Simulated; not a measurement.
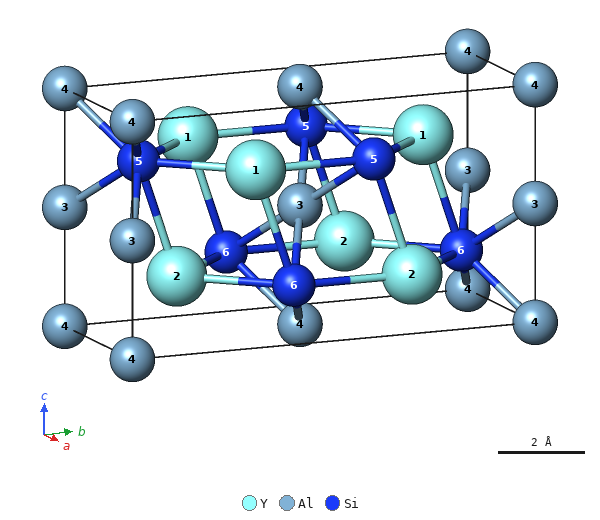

The structure as given in the input (ball-and-stick view of the cell 2 times as large as that of the calculation, set on its symmetry axes, seen slightly off an axis; atoms are numbered from 1 in the order of the input). An atom can appear more than once, as a periodic image.

YAlSi: single-point calculation

- system: YAlSi (6 atoms in the cell)
- method: DFT PBEsol, scalar-relativistic, plane waves, PAW, no spin polarisation

The structure derives from an entry of the Crystallography Open Database. It belongs to a series of runs on one base structure; here: the database's cell and atoms. Figures and captions count atoms from 1; the log counts them from 0 in places.

**Input**
```yaml
crystal:
  lattice:
    - [1.99738, -5.14915, 0.0]
    - [1.99738, 5.14915, 0.0]
    - [0.0, 0.0, 5.7085]
  atoms:
    - { symbol: "Y", position: [0.6942, 0.3058, 0.75] }
    - { symbol: "Y", position: [0.3058, 0.6942, 0.25] }
    - { symbol: Al, position: [0.0, 0.0, 0.5] }
    - { symbol: Al, position: [0.0, 0.0, 0.0] }
    - { symbol: Si, position: [0.4008, 0.5992, 0.75] }
    - { symbol: Si, position: [0.5992, 0.4008, 0.25] }
basis:
  ecutwfc: 420
kpoints:
  mp_grid: { grid: [10, 10, 6] }
hamiltonian:
  xc: pbesol
scf:
  occupations: { method: gaussian, width: 0.1 }
output:
  forces: true
  stress: true
  eigenvalues: true
  populations: true
```

Machine: 1 thread of Arm Neoverse V1, 24 GiB of memory available, shared host.

Command:
```bash
dft run input.yaml --threads 1 --pin off --max-ram 2560MiB --backend cpu --events-out ev --progress --plain --runs-dir out
```

**The program's output**
```
Engine: dft, aarch64-unknown-linux-gnu
Pseudopotentials: kind: paw
Pseudopotential: Y, paw, valence charge 11, recommended cutoff 420 eV (normal), Y.paw
Pseudopotential: Al, paw, valence charge 3, recommended cutoff 420 eV (normal), Al.paw
Pseudopotential: Si, paw, valence charge 4, recommended cutoff 420 eV (normal), Si.paw
Functional definition: PBEsol
  exchange = pbesol_x
  correlation = pbesol_c
Crystal: 6 atoms, lattice volume = 117.422 Å³
Basis set: ecut = 420 eV, 2309 PW (Γ), exchange–correlation on 80×80×80 points (8 copies of the dense FFT grid, shifted against one another)
Bands: 24, of which v1, the nominal top of the filled ones, is band 18 counted from 1 (17 counted from 0)
Symmetry: 8 space group operations
Space group: Cmcm (ITA 63), of the structure as read, at distance tolerance 4.9e-5 Å
k-points: 124 of 600
Non-local potential: Y, projectors of the file, l = 0: 3, l = 1: 2, l = 2: 2, l = 3: 1
Non-local potential: Al, projectors of the file, l = 0: 2, l = 1: 2, l = 2: 1
Non-local potential: Si, projectors of the file, l = 0: 2, l = 1: 2, l = 2: 2
PAW form: soft (Blöchl's): semilocal exchange-correlation on the pseudo side does not see the compensation charge
PAW frozen core: Y, regenerated for the run's functional, and the local potential with it (the file was generated under x = pbe(κ = 0.804, μ = 0.2195149727645171), c = pbe(β = 0.06672455060314922))
PAW frozen core: Al, regenerated for the run's functional, and the local potential with it (the file was generated under x = pbe(κ = 0.804, μ = 0.2195149727645171), c = pbe(β = 0.06672455060314922))
PAW frozen core: Si, regenerated for the run's functional, and the local potential with it (the file was generated under x = pbe(κ = 0.804, μ = 0.2195149727645171), c = pbe(β = 0.06672455060314922))
PAW one-centre angular grid: Y, 590 points (default); XC on 64 Gauss nodes
PAW one-centre angular grid: Al, 110 points (default); XC on 64 Gauss nodes
PAW one-centre angular grid: Si, 110 points (default); XC on 64 Gauss nodes
Initial density: superposition of atomic densities (neutral atoms: chi_scale 0, normalization atom), corrected by the library's trained network
Initial wavefunctions: pseudopotential atomic-orbital guess
Functional: x = pbesol(κ = 0.804, μ = 0.12345679012345678), c = pbesol(β = 0.046)
SCF iter   1: F=—  HF=-9886.350473 eV  |F-HF|=—  |Δ(HF+E_count)|=         —  Δρ=2.43e-3  dr2=5.57e-3  ethr=1.77e-3  ⟨swp⟩=6.1  Hψ=15510  notcnv=0
preconditioner: auto → Kerker (q_TF=auto, 2.240 Å⁻¹)  [metal: Δε(μ)=0.005 eV  Ē_g=5.873 eV  σ=0.100 eV  W_gap=0.03  n_scr=22 (ndim 8)  ℏωp=15.3 eV  f_vac=0.000  D(μ)=2.01/eV (n_scr^D=12)]
SCF iter   2: F=—  HF=-9886.350175 eV  |F-HF|=—  |Δ(HF+E_count)|=   2.97e-4  Δρ=1.46e-3  dr2=2.03e-3  ethr=1.55e-5  ⟨swp⟩=1.6  Hψ=4347  notcnv=0
SCF iter   3: F=—  HF=-9886.350080 eV  |F-HF|=—  |Δ(HF+E_count)|=   9.59e-5  Δρ=1.56e-4  dr2=4.58e-5  ethr=5.64e-6  ⟨swp⟩=2.2  Hψ=3853  notcnv=0
SCF iter   4: F=—  HF=-9886.350065 eV  |F-HF|=—  |Δ(HF+E_count)|=   1.50e-5  Δρ=7.38e-5  dr2=1.04e-5  ethr=1.27e-7  ⟨swp⟩=2.1  Hψ=3604  notcnv=0
SCF iter   5: F=—  HF=-9886.350062 eV  |F-HF|=—  |Δ(HF+E_count)|=   2.20e-6  Δρ=8.63e-6  dr2=1.34e-7  ethr=2.90e-8  ⟨swp⟩=2.0  Hψ=3705  notcnv=0
SCF iter   6: F=-9886.350062 eV  HF=-9886.350062 eV  |F-HF|=2.40e-9  |Δ(HF+E_count)|=   2.27e-8  Δρ=2.16e-6  dr2=7.28e-9  ethr=2.78e-10  ⟨swp⟩=7.9  Hψ=12342  notcnv=0
SCF 1 converged in 6 iterations: F = -9886.350062 eV  dr2 = 7.28e-9
  greatest PAW one-centre occupation: 0.992 electrons in one spin orbital (limit 2), on the Y atom at site 1 (counted from 0), in its partial waves of l = 0
```

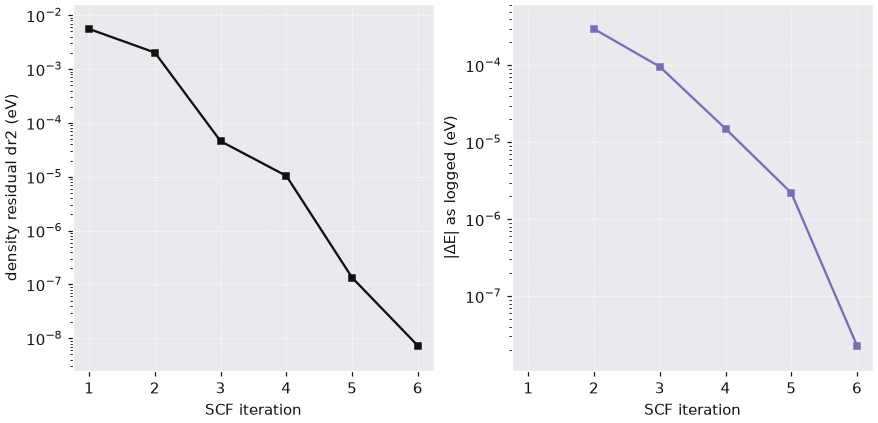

Convergence of the self-consistent field: density residual dr2 and size of the energy change against the SCF iteration. The residual falls at every step.

```
SCF converged after 6 iterations
Free energy (F): -9886.350062 eV
Harris-Foulkes:  -9886.350062 eV  (|F-HF|=2.40e-9)
Internal energy: -9886.340062 eV  (E = F + TS)
E sigma→0 (E₀):  -9886.345062 eV
Entropy (-TS):   -0.010001 eV (-1.667 meV/atom)
Fermi energy:    9.883195 eV
--- Per-component energies (eV) ---
  E_band       = -156.910882
  E_kinetic    = 740.671687
  E_local      = -1277.565826  (includes V_loc(G=0)·N_el)
  E_nonlocal   = 174.794167
  E_hartree    = 439.650121
  E_xc         = -535.075369
  E_vxc        = -552.973965  (∫ρ·V_xc dr)
  E_paw        = -7454.023746  (= ΣΔE_a)
  E_vpaw       = -121.137945  (= ΣTr[D̂ρ^β])
  E_aug_tail   = 0.000010  (compensation charges beyond the density's cutoff)
  E_ewald      = -1975.190052
  E_core_change = 0.398945  (= ΣΔE_core)
  E_smearing   = -0.010001  (= −TS)
  E_closure    = -0.000000  (closes the sum)
  Σ components = -9886.350062   (vs F -9886.350062, Δ=0.00e0)
--- Forces (eV/Å), atoms counted from 1 ---
  atom   1  Y      0.00000000    -0.04291098    -0.00000000
  atom   2  Y     -0.00000000     0.04291098     0.00000000
  atom   3  Al     0.00000000     0.00000000    -0.00000000
  atom   4  Al     0.00000000     0.00000000     0.00000000
  atom   5  Si     0.00000000     0.02260334     0.00000000
  atom   6  Si    -0.00000000    -0.02260334    -0.00000000
  max |Σ_I F_I| component: 5.55e-17 eV/Å
--- Stress (GPa, compression-positive) ---
       -1.729926       0.000000       0.000000
        0.000000      -2.124821      -0.000000
        0.000000      -0.000000      -1.802900
  P = ⅓ Tr σ = -1.8859 GPa (-18.859 kbar)
--- Band table (eV; the first three rows and the last of 124) ---
  k-point 0: bands = ["-32.2228", "-32.1871", "-12.4574", "-12.3563", "-12.3558", "-12.2699", "-12.1532", "-12.1509", "-0.6162", "1.9586", "4.7843", "6.5155", "7.1646", "7.4584", "8.0649", "8.1456", "8.6467", "9.1742", "10.7196", "11.0404", "11.7361", "12.0125", "12.7984", "13.0335"]
  k-point 1: bands = ["-32.2204", "-32.1895", "-12.4519", "-12.3628", "-12.3423", "-12.2621", "-12.1665", "-12.1611", "-0.4918", "1.6765", "5.0141", "6.6442", "7.2314", "7.6066", "7.6688", "8.0895", "8.8708", "9.0759", "10.6086", "11.1983", "11.8621", "11.9135", "12.4805", "12.6484"]
  k-point 2: bands = ["-32.2139", "-32.1960", "-12.4343", "-12.3812", "-12.3067", "-12.2409", "-12.2071", "-12.1826", "-0.1344", "1.0634", "5.5323", "6.8516", "7.0308", "7.4395", "7.8448", "8.3073", "8.3626", "9.3429", "10.6317", "11.0279", "11.6509", "11.7833", "11.9108", "13.0899"]
  k-point 123: bands = ["-32.2048", "-32.2048", "-12.4332", "-12.4332", "-12.2476", "-12.2476", "-12.2129", "-12.2129", "0.9125", "0.9125", "4.5431", "4.5431", "8.1552", "8.1552", "8.3689", "8.3689", "9.3806", "9.3806", "11.0302", "11.0302", "11.1196", "11.1196", "12.1880", "12.1880"]
--- Löwdin populations: 6 sites ---
  site symbol       q [e]
     0      Y     10.6581
     1      Y     10.6581
     2     Al      2.9849
     3     Al      2.9849
     4     Si      4.2542
     5     Si      4.2542
  spilling = 0.005713 (of n_electrons = 36.000000)
```

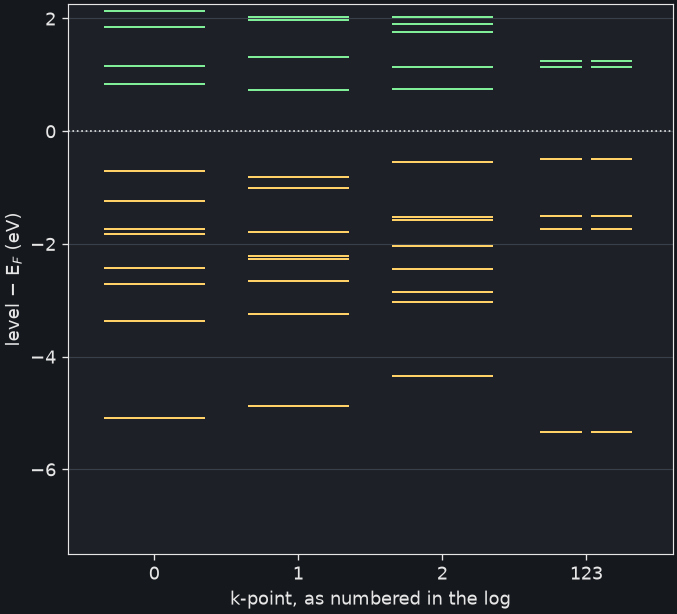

Kohn–Sham levels near the Fermi level (dotted) at the few k-points that the log prints; levels within 0.02 eV of each other stand side by side. The system is metallic on the full mesh.

**Summary**

```csv
quantity,value
outcome,converged
space group (tolerance 0.01 Å),Cmcm (63)
electrons treated,36
free energy,−9886.3501 eV
Fermi energy,9.883 eV
gap on the k-point mesh,none (metallic)
pressure,−1.89 GPa
largest force (length of the vector),0.043 eV/Å
wall time,27 s
peak memory,0.55 GiB
```
